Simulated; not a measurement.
**Charge state +1 of V_F in Cs2HfF6 (P-3m1)**

How does the lattice of Cs2HfF6 (P-3m1) respond to V_F at charge +1, and which states lie at the filling edge? The model is a cell of 54 host atoms with 1 F taken out.

Main program and level: unnamed code; plane-wave PAW DFT, LDA; relaxation and single points of a defect supercell at fixed charge in a uniform background.

## (1) Starting point

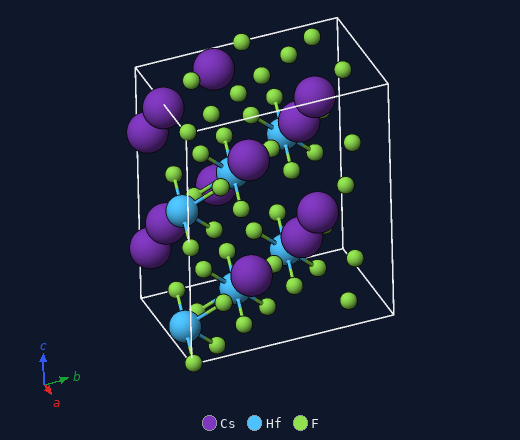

The starting structure, seen slightly off an axis (caesium purple, hafnium blue, fluorine green). Bonds to atoms that aren't drawn are left out. Some periodic images of atoms are drawn too.

The cell holds 53 atoms: 12 Cs, 6 Hf and 35 F. Its edges and angles: a = 10.717 Å, b = 10.717 Å, c = 9.580 Å, α = 90.0°, β = 90.0°, γ = 120.0°. It derives from Cs2HfF6 (space group P-3m1). Nearest the centre at fractional (0.667, 0.488, 0.386): Hf35 at 1.99 Å, F50 at 2.75 Å, F52 at 2.75 Å, F17 at 2.87 Å, F13 at 2.87 Å, Cs6 at 2.97 Å, F23 at 3.09 Å, F25 at 3.09 Å. The cell carries charge +1.

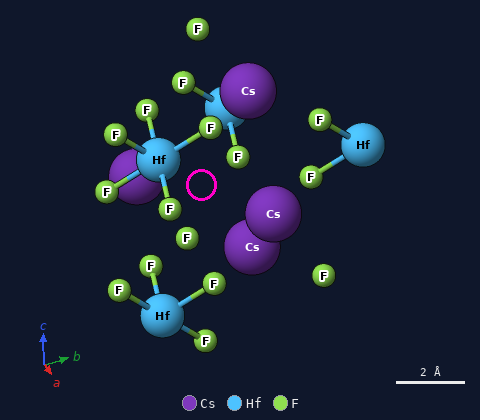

The atoms within 5 Å of the centre. A ring marks the centre wherever it is empty.

As a file:

```xyz
53
Lattice="9.2808 5.3583 0.0000 -9.2808 5.3583 0.0000 0.0000 0.0000 9.5797" Properties=species:S:1:pos:R:3 pbc="T T T"
Cs   -6.1872    3.5722    3.3600
Cs    0.0000    3.5722    3.3600
Cs    6.1872    3.5722    3.3600
Cs   -3.0936    1.7861    1.4299
Cs    3.0936    1.7861    1.4299
Cs    0.0000    7.1444    1.4299
Hf    0.0000    0.0000    0.0000
Hf   -3.0936    5.3583    0.0000
Hf    3.0936    5.3583    0.0000
F    -1.4375    0.8299    3.6967
F    -4.5311    6.1882    3.6967
F    -3.0936    3.6984    3.6967
F     3.0936    3.6984    3.6967
F     0.0000    9.0567    3.6967
F     1.4375    0.8299    3.6967
F    -1.6561    6.1882    3.6967
F     4.5311    6.1882    3.6967
F    -7.8434    4.5284    1.0932
F    -1.6561    4.5284    1.0932
F     4.5311    4.5284    1.0932
F     0.0000    1.6599    1.0932
F    -3.0936    7.0181    1.0932
F     3.0936    7.0181    1.0932
F    -4.5311    4.5284    1.0932
F     1.6561    4.5284    1.0932
F     7.8434    4.5284    1.0932
Cs   -6.1872    3.5722    8.1498
Cs    0.0000    3.5722    8.1498
Cs    6.1872    3.5722    8.1498
Cs   -3.0936    1.7861    6.2197
Cs    3.0936    1.7861    6.2197
Cs    0.0000    7.1444    6.2197
Hf    0.0000    0.0000    4.7899
Hf   -3.0936    5.3583    4.7899
Hf    3.0936    5.3583    4.7899
F    -1.4375    0.8299    8.4865
F    -4.5311    6.1882    8.4865
F     1.6561    6.1882    8.4865
F    -3.0936    3.6984    8.4865
F     3.0936    3.6984    8.4865
F     0.0000    9.0567    8.4865
F     1.4375    0.8299    8.4865
F    -1.6561    6.1882    8.4865
F     4.5311    6.1882    8.4865
F    -7.8434    4.5284    5.8830
F    -1.6561    4.5284    5.8830
F     4.5311    4.5284    5.8830
F     0.0000    1.6599    5.8830
F    -3.0936    7.0181    5.8830
F     3.0936    7.0181    5.8830
F    -4.5311    4.5284    5.8830
F     1.6561    4.5284    5.8830
F     7.8434    4.5284    5.8830
```

Screening for the image-charge correction: ε∞ = (2.52, 2.52, 2.43), ε0 = (7.66, 7.66, 7.56), computed on the host (DFPT, LDA).

The cell's shortest repeat is 9.6 Å.

## (2) Relaxing the atoms, LDA

Each atom starts 0.05 Å or so off its site in a random direction: a symmetric start keeps its symmetry, and would miss off-centre moves and Jahn–Teller distortions. Forces are taken at the zone centre alone. The cell holds 1 electron fewer than the neutral one, with a uniform background that keeps it neutral on the whole.

File qp1.relax/input.yaml:

```yaml
crystal:
  lattice:
    - [9.2808302, 5.35828981, 0.0]
    - [-9.2808302, 5.35828981, 0.0]
    - [0.0, 0.0, 4.78986295]
  atoms:
    - { symbol: Cs, position: [0.0, 0.66666667, 0.70147652] }
    - { symbol: Cs, position: [0.33333333, 0.33333333, 0.70147652] }
    - { symbol: Cs, position: [0.66666667, 0.0, 0.70147652] }
    - { symbol: Cs, position: [0.0, 0.33333333, 0.29852348] }
    - { symbol: Cs, position: [0.33333333, 0.0, 0.29852348] }
    - { symbol: Cs, position: [0.66666667, 0.66666667, 0.29852348] }
    - { symbol: Hf, position: [0.0, 0.0, 0.0] }
    - { symbol: Hf, position: [0.33333333, 0.66666667, 0.0] }
    - { symbol: Hf, position: [0.66666667, 0.33333333, 0.0] }
    - { symbol: F, position: [0.0, 0.15488662, 0.77177225] }
    - { symbol: F, position: [0.33333333, 0.82155329, 0.77177225] }
    - { symbol: F, position: [0.66666667, 0.48821995, 0.77177225] }
    - { symbol: F, position: [0.17844671, 0.51178005, 0.77177225] }
    - { symbol: F, position: [0.51178005, 0.17844671, 0.77177225] }
    - { symbol: F, position: [0.84511338, 0.84511338, 0.77177225] }
    - { symbol: F, position: [0.15488662, 0.0, 0.77177225] }
    - { symbol: F, position: [0.48821995, 0.66666667, 0.77177225] }
    - { symbol: F, position: [0.82155329, 0.33333333, 0.77177225] }
    - { symbol: F, position: [0.0, 0.84511338, 0.22822775] }
    - { symbol: F, position: [0.33333333, 0.51178005, 0.22822775] }
    - { symbol: F, position: [0.66666667, 0.17844671, 0.22822775] }
    - { symbol: F, position: [0.15488662, 0.15488662, 0.22822775] }
    - { symbol: F, position: [0.48821995, 0.82155329, 0.22822775] }
    - { symbol: F, position: [0.82155329, 0.48821995, 0.22822775] }
    - { symbol: F, position: [0.17844671, 0.66666667, 0.22822775] }
    - { symbol: F, position: [0.51178005, 0.33333333, 0.22822775] }
    - { symbol: F, position: [0.84511338, 0.0, 0.22822775] }
  supercell: [1, 1, 2]
  defects: [{ vacancy: 11 }]
total_charge: 1
basis:
  ecutwfc: 420
  xc_grid: 2
hamiltonian:
  xc: lda
kpoints:
  mp_grid: { grid: [1, 1, 1] }
scf:
  occupations: { method: fixed }
  max_iter: 60
output:
  forces: true
  charged_corrections: { epsilon: [2.52, 2.52, 2.43], static_epsilon: [7.66, 7.66, 7.56] }
relax:
  f_tol: 0.03
  max_steps: 80
  random_displacement: { amplitude: 0.05, seed: 5739 }
checkpoint:
  write: "../qp1.relax.run"
  compress: false
  write_wavefunctions: true
  write_every: 100000
```

The run is started by

```sh
$ dft run input.yaml --threads 4 --pin off --max-ram 6594MiB --backend cpu --events-out ev --progress --plain --runs-dir out
```

Numbers of over 12 decimals in the logs are rounded to 6 here.

Output:

```text
[... repeated set-up lines and file paths are left out, and long positions are rounded to six places ...]
Engine: dft, aarch64-unknown-linux-gnu
Pseudopotentials: kind: paw
Pseudopotential: Cs, paw, valence charge 9, recommended cutoff 420 eV (normal), Cs.paw
Pseudopotential: Hf, paw, valence charge 26, recommended cutoff 420 eV (normal), Hf.paw
Pseudopotential: F, paw, valence charge 7, recommended cutoff 420 eV (normal), F.paw
Functional definition: SPW92
  exchange = slater_x
  correlation = pw_c
Crystal: 53 atoms, lattice volume = 952.788 Å³
Basis set: ecut = 420 eV, 18495 PW (Γ), exchange–correlation on 144×144×144 points (8 copies of the dense FFT grid, shifted against one another)
Bands: 307, of which v1, the nominal top of the filled ones, is band 254 counted from 1 (253 counted from 0)
Symmetry: 1 space group operations
k-points: 1
Non-local potential: Cs, projectors of the file, l = 0: 3, l = 1: 2, l = 2: 2, l = 3: 2
Non-local potential: Hf, projectors of the file, l = 0: 3, l = 1: 2, l = 2: 2, l = 3: 3
Non-local potential: F, projectors of the file, l = 0: 2, l = 1: 2, l = 2: 1
PAW form: soft (Blöchl's): semilocal exchange-correlation on the pseudo side does not see the compensation charge
PAW frozen core: Cs, regenerated for the run's functional, and the local potential with it (the file was generated under x = pbe(κ = 0.804, μ = 0.219515), c = pbe(β = 0.066725))
PAW frozen core: Hf, regenerated for the run's functional, and the local potential with it (the file was generated under x = pbe(κ = 0.804, μ = 0.219515), c = pbe(β = 0.066725))
PAW frozen core: F, regenerated for the run's functional, and the local potential with it (the file was generated under x = pbe(κ = 0.804, μ = 0.219515), c = pbe(β = 0.066725))
PAW one-centre angular grid: Cs, 194 points (default); XC on 64 Gauss nodes
PAW one-centre angular grid: Hf, 590 points (default); XC on 64 Gauss nodes
PAW one-centre angular grid: F, 110 points (default); XC on 64 Gauss nodes
Initial density: superposition of atomic densities (neutral atoms scaled as one to the charged cell's electrons: chi_scale 0, normalization atom), corrected by the library's trained network
Initial wavefunctions: pseudopotential atomic-orbital guess
Functional: x = slater, c = lda
SCF iter   1: F=—  HF=-186792.646507 eV  |F-HF|=—  |Δ(HF+E_count)|=         —  Δρ=1.47e-2  dr2=2.50e0  ethr=1.77e-3  ⟨swp⟩=5.0  Hψ=906  notcnv=0  defer=49
preconditioner: auto → Resta (q_TF=auto, 2.457 Å⁻¹)  ε∞=3.8  [insulator: Δε(μ)=4.876 eV  Ē_g=15.466 eV  n_scr=252 (ndim 8)  ℏωp=25.8 eV  f_vac=0.071  ε∞_Penn≈3.8]
SCF iter   2: F=—  HF=-186792.040859 eV  |F-HF|=—  |Δ(HF+E_count)|=   6.06e-1  Δρ=5.39e-3  dr2=3.66e-1  ethr=4.93e-4  ⟨swp⟩=3.0  Hψ=447  notcnv=0  defer=51
SCF iter   3: F=—  HF=-186791.953110 eV  |F-HF|=—  |Δ(HF+E_count)|=   8.77e-2  Δρ=2.33e-3  dr2=1.48e-1  ethr=7.20e-5  ⟨swp⟩=3.0  Hψ=446  notcnv=0  defer=51
SCF iter   4: F=—  HF=-186791.922782 eV  |F-HF|=—  |Δ(HF+E_count)|=   3.03e-2  Δρ=1.06e-3  dr2=1.94e-2  ethr=2.91e-5  ⟨swp⟩=3.0  Hψ=517  notcnv=0  defer=51
SCF iter   5: F=—  HF=-186791.923361 eV  |F-HF|=—  |Δ(HF+E_count)|=   5.78e-4  Δρ=4.78e-4  dr2=3.48e-3  ethr=3.82e-6  ⟨swp⟩=3.0  Hψ=597  notcnv=0  defer=51
SCF iter   6: F=—  HF=-186791.922430 eV  |F-HF|=—  |Δ(HF+E_count)|=   9.31e-4  Δρ=1.67e-4  dr2=2.90e-4  ethr=6.84e-7  ⟨swp⟩=3.0  Hψ=515  notcnv=0  defer=51
SCF iter   7: F=—  HF=-186791.922714 eV  |F-HF|=—  |Δ(HF+E_count)|=   2.85e-4  Δρ=1.21e-4  dr2=1.11e-4  ethr=5.72e-8  ⟨swp⟩=2.0  Hψ=514  notcnv=0  defer=51
SCF iter   8: F=-186791.922673 eV  HF=-186791.922679 eV  |F-HF|=5.73e-6  |Δ(HF+E_count)|=   3.56e-5  Δρ=3.24e-5  dr2=9.63e-6  ethr=4.43e-9  ⟨swp⟩=3.0  Hψ=1159  notcnv=0
SCF 1 converged in 8 iterations: F = -186791.922673 eV  dr2 = 9.63e-6
  greatest PAW one-centre occupation: 0.999 electrons in one spin orbital (limit 2), on the Hf atom at site 7 (counted from 0), in its partial waves of l = 3
relax step   1: F+E_penalty+E_count = -186791.92267300 eV  Δ(F+E_penalty+E_count) = +0.000e0 eV  max|allowed force component| = 2.871e0 eV/Å  Δτ_max = 0.0000 Å  (8 SCF iters, dr2 threshold 2.25e-5 eV, accepted)
[... the SCF cycles and remarks between the steps are left out from here to the last step ...]
relax step   2: F+E_penalty+E_count = -186793.06705127 eV  Δ(F+E_penalty+E_count) = -1.144e0 eV  max|allowed force component| = 7.634e-1 eV/Å  Δτ_max = 0.1950 Å  (8 SCF iters, dr2 threshold 1.00e-4 eV, accepted)
relax step   3: F+E_penalty+E_count = -186793.31850564 eV  Δ(F+E_penalty+E_count) = -2.515e-1 eV  max|allowed force component| = 3.056e-1 eV/Å  Δτ_max = 0.1165 Å  (7 SCF iters, dr2 threshold 3.64e-5 eV, accepted)
relax step   4: F+E_penalty+E_count = -186793.40675429 eV  Δ(F+E_penalty+E_count) = -8.825e-2 eV  max|allowed force component| = 4.496e-1 eV/Å  Δτ_max = 0.1270 Å  (7 SCF iters, dr2 threshold 6.60e-6 eV, accepted)
relax step   5: F+E_penalty+E_count = -186793.42443987 eV  Δ(F+E_penalty+E_count) = -1.769e-2 eV  max|allowed force component| = 3.221e-2 eV/Å  Δτ_max = 0.0469 Å  (6 SCF iters, dr2 threshold 3.24e-5 eV, accepted)
relax step   6: F+E_penalty+E_count = -186793.42444240 eV  Δ(F+E_penalty+E_count) = -2.528e-6 eV  max|allowed force component| = 3.231e-2 eV/Å  Δτ_max = 0.0000 Å  (4 SCF iters, accepted)
SCF iter   1: F=—  HF=-186793.428553 eV  |F-HF|=—  |Δ(HF+E_count)|=         —  Δρ=1.40e-3  dr2=1.25e-2  ethr=1.90e-5  ⟨swp⟩=5.0  Hψ=707  notcnv=0  defer=51
SCF iter   2: F=—  HF=-186793.424143 eV  |F-HF|=—  |Δ(HF+E_count)|=   4.41e-3  Δρ=5.39e-4  dr2=1.56e-3  ethr=2.46e-6  ⟨swp⟩=3.0  Hψ=591  notcnv=0  defer=51
SCF iter   3: F=—  HF=-186793.423599 eV  |F-HF|=—  |Δ(HF+E_count)|=   5.44e-4  Δρ=1.43e-4  dr2=8.57e-5  ethr=3.08e-7  ⟨swp⟩=2.0  Hψ=514  notcnv=0  defer=51
SCF iter   4: F=—  HF=-186793.425195 eV  |F-HF|=—  |Δ(HF+E_count)|=   1.60e-3  Δρ=7.88e-5  dr2=3.18e-5  ethr=1.69e-8  ⟨swp⟩=2.0  Hψ=506  notcnv=0  defer=49
SCF iter   5: F=—  HF=-186793.425188 eV  |F-HF|=—  |Δ(HF+E_count)|=   6.74e-6  Δρ=8.73e-6  dr2=7.71e-7  ethr=6.26e-9  ⟨swp⟩=2.0  Hψ=473  notcnv=0  defer=49
SCF iter   6: F=—  HF=-186793.425188 eV  |F-HF|=—  |Δ(HF+E_count)|=   9.58e-8  Δρ=5.14e-6  dr2=1.96e-7  ethr=1.97e-11  ⟨swp⟩=5.0  Hψ=1087  notcnv=0
SCF iter   7: F=-186793.425188 eV  HF=-186793.425188 eV  |F-HF|=3.38e-9  |Δ(HF+E_count)|=   7.86e-8  Δρ=1.86e-6  dr2=2.89e-8  ethr=1.97e-11  ⟨swp⟩=5.0  Hψ=1043  notcnv=0
SCF 7 converged in 7 iterations: F = -186793.425188 eV  dr2 = 2.89e-8
relax step   7: F+E_penalty+E_count = -186793.42518819 eV  Δ(F+E_penalty+E_count) = -7.458e-4 eV  max|allowed force component| = 1.099e-2 eV/Å  Δτ_max = 0.0147 Å  (7 SCF iters, accepted)
NSCF: frozen V_eff on 1 k-points
the band table was solved once a step of the walk had ended and its energy, with any forces and stress, was formed, with the checks that follow a solve (1274 applications of the Hamiltonian). They found nothing against the state; [...]
SCF converged after 7 iterations
Free energy (F): -186793.425188 eV
Harris-Foulkes:  -186793.425188 eV  (|F-HF|=3.38e-9)
Internal energy: -186793.425188 eV  (E = F + TS)
E sigma→0 (E₀):  -186793.425188 eV
Fermi energy:    3.167327 eV
--- Per-component energies (eV) ---
  E_band       = -3025.444299
  E_kinetic    = 11419.060559
  E_local      = -79087.726266  (includes V_loc(G=0)·N_el)
  E_nonlocal   = -4343.584007
  E_hartree    = 34883.093083
  E_xc         = -6588.372219
  E_vxc        = -6652.164665  (∫ρ·V_xc dr)
  E_paw        = -105510.531688  (= ΣΔE_a)
  E_vpaw       = 5872.710286  (= ΣTr[D̂ρ^β])
  E_aug_tail   = 0.070715  (compensation charges beyond the density's cutoff)
  E_ewald      = -37587.389305
  E_core_change = 21.953941  (= ΣΔE_core)
  E_smearing   = -0.000000  (= −TS)
  E_closure    = -0.000000  (closes the sum)
  E_deformation_potential = 14.991155  (in the stress; not in F)
  Σ components = -186793.425188   (vs F -186793.425188, Δ=0.00e0)
--- Forces (eV/Å), atoms counted from 1 ---
  atom   1  Cs    -0.00030868     0.00003456    -0.00004370
  atom   2  Cs     0.00074592     0.00044730    -0.00038301
  [... 3 atoms left out ...]
  atom   6  Cs     0.00082879    -0.00030450     0.00094779
  [... 6 atoms left out ...]
  atom  13  F     -0.00040423    -0.00028215    -0.00144239
  [... 3 atoms left out ...]
  atom  17  F      0.00036185    -0.00007982    -0.00184649
  [... 5 atoms left out ...]
  atom  23  F     -0.00000789     0.00132677    -0.00095140
  [... 1 atom left out ...]
  atom  25  F     -0.00185109    -0.00068063    -0.00135569
  [... 9 atoms left out ...]
  atom  35  Hf    -0.00394354     0.00077185     0.01098543
  [... 14 atoms left out ...]
  atom  50  F     -0.00091571    -0.00163421     0.00138745
  [... 1 atom left out ...]
  atom  52  F      0.00192229     0.00115253     0.00125100
  [... 1 atom left out ...]
  max |Σ_I F_I| component: 3.47e-5 eV/Å
--- Charged-cell corrections in eV (Makov–Payne, q = +1.000 e, ε = [7.660, 7.660, 7.560]) ---
  F (periodic)     = -186793.425188  (uncorrected; the corrections below are reported, never added to it)
  E_corr1          = +0.274367  (monopole, q²α_M/2ε̄L, of the cell on which ε is isotropic)
  F Makov-Payne    = -186793.150822  (F + E_corr1; no measured alignment; for a localised charge, not one spread in a band: unchecked)
  no potential alignment in this run, which stands beside a crystal: run the host's input off dft write-host-input, and read the two finished runs by dft place-levels (neither reads a slab, a wire or a sheet, whose cell leaves a vacuum)
--- Band table (eV) ---
  k-point 0: bands = ["-56.0807", "-55.1989", "-55.1066", "-55.1050", [... 299 left out ...] "13.8537", "13.9640", "14.0269", "14.0585"]
--- Relaxed structure (7 steps of the walk, 7 accepted, 0 SCFs on fresh bases) ---
  F+E_penalty+E_count = -186793.42518819 eV   max|allowed force component| = 1.099e-2 eV/Å
  atoms:
    - { symbol: Cs, position: [0.009220, 0.672373, 0.348060] }
    - { symbol: Cs, position: [0.322864, 0.329137, 0.347861] }
    [... 3 atoms left out ...]
    - { symbol: Cs, position: [0.666233, 0.670295, 0.140812] }
    [... 6 atoms left out ...]
    - { symbol: F, position: [0.519335, 0.189176, 0.388829] }
    [... 3 atoms left out ...]
    - { symbol: F, position: [0.809539, 0.338332, 0.384371] }
    [... 5 atoms left out ...]
    - { symbol: F, position: [0.817615, 0.488176, 0.117425] }
    [... 1 atom left out ...]
    - { symbol: F, position: [0.515307, 0.336251, 0.118520] }
    [... 9 atoms left out ...]
    - { symbol: Hf, position: [0.666118, 0.312862, 0.522421] }
    [... 14 atoms left out ...]
    - { symbol: F, position: [0.811481, 0.503865, 0.587441] }
    [... 1 atom left out ...]
    - { symbol: F, position: [0.522893, 0.362511, 0.584299] }
    [... 1 atom left out ...]
```

It took 40 s on 4 threads of Arm Neoverse V2, shared host; peak memory 1.2 GiB.

Relaxation path:

```
step  energy less that of the first step (eV)  largest force component (eV/Å)
   1                                   0.0000                          2.8714
   2                                  -1.1444                          0.7634
   3                                  -1.3958                          0.3056
   4                                  -1.4841                          0.4496
   5                                  -1.5018                          0.0322
   6                                  -1.5018                          0.0323
   7                                  -1.5025                          0.0110
```

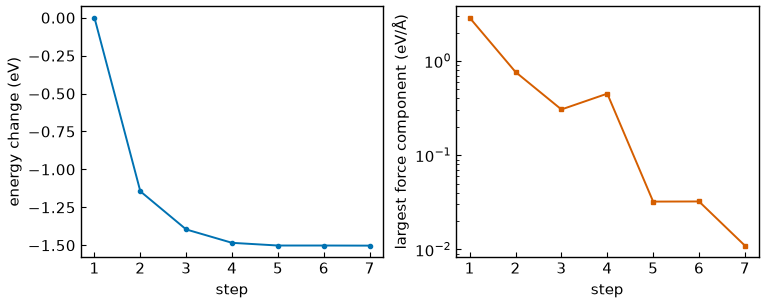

Energy and largest force along the relaxation.

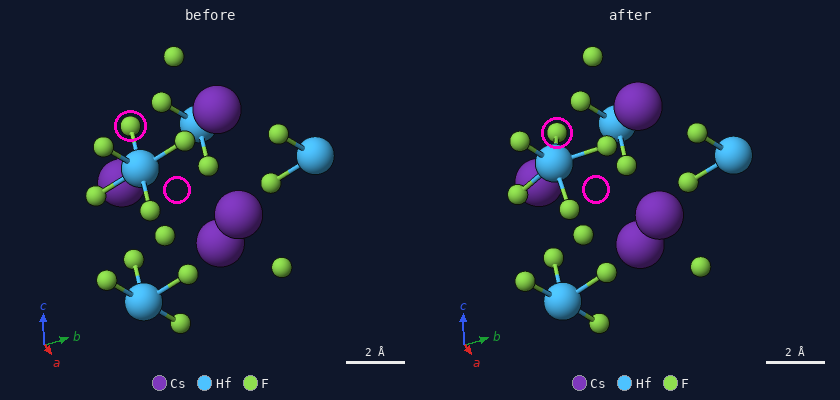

Before and after: the atoms that start within 5 Å of the centre. F52, which moves most, is ringed if it is among them. A ring with no atom in it marks the empty centre.

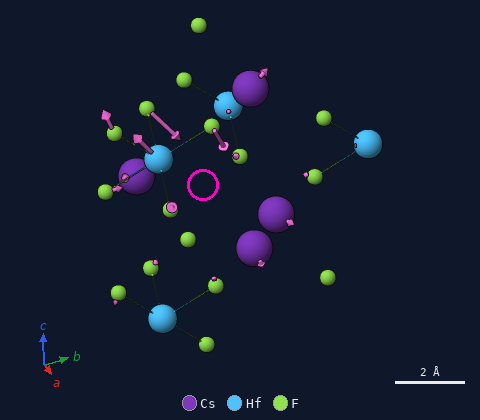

Displacements in the relaxation from the typed sites near the centre, exaggerated, the mean shift taken out; the longest in the cell stands for 0.39 Å. A ring marks the centre wherever it is empty.

The atoms that moved most (Å, from the sites as typed, ahead of the random displacement, the mean shift of all atoms taken out):

```
atom      dx      dy      dz  length
 F52  -0.162   0.218  -0.285   0.394
 F50  -0.234   0.032  -0.255   0.347
Hf35   0.190  -0.110   0.215   0.308
 F47   0.105  -0.047   0.203   0.233
 F17  -0.153  -0.035  -0.014   0.157
Cs31   0.004  -0.138   0.043   0.144
Cs30   0.117   0.066   0.047   0.143
Cs29   0.066  -0.038   0.109   0.133
```

The largest force component ends at 0.0110 eV/Å, within the tolerance of 0.03 eV/Å. The energy fell by 1.50 eV, counted from the randomly displaced start.

The atoms nearest to the centre after the run:

```
atom  distance (Å)
Hf35         2.287
 F52         2.393
 F50         2.430
 F17         2.717
 F13         2.776
 F25         3.033
 F23         3.038
 Cs6         3.054
```

(Part 1 of 2 ends here.)

[Logs are printed without paths, hosts, clocks, repeated set-up lines and the standing remarks that a program may print on its own settings, such as how far it seeks lower states.]

[Hosts, paths, dates, database ids (printed as entryN), source tags and the programs' standing remarks are cut or masked in the printed files.]

[A defect's name tells the site on which it was built; relaxed atoms can leave that site.]

[For some hosts the program warned that the k-mesh of the response run may be too coarse for force constants and the static dielectric constant; such warnings are not shown here.]
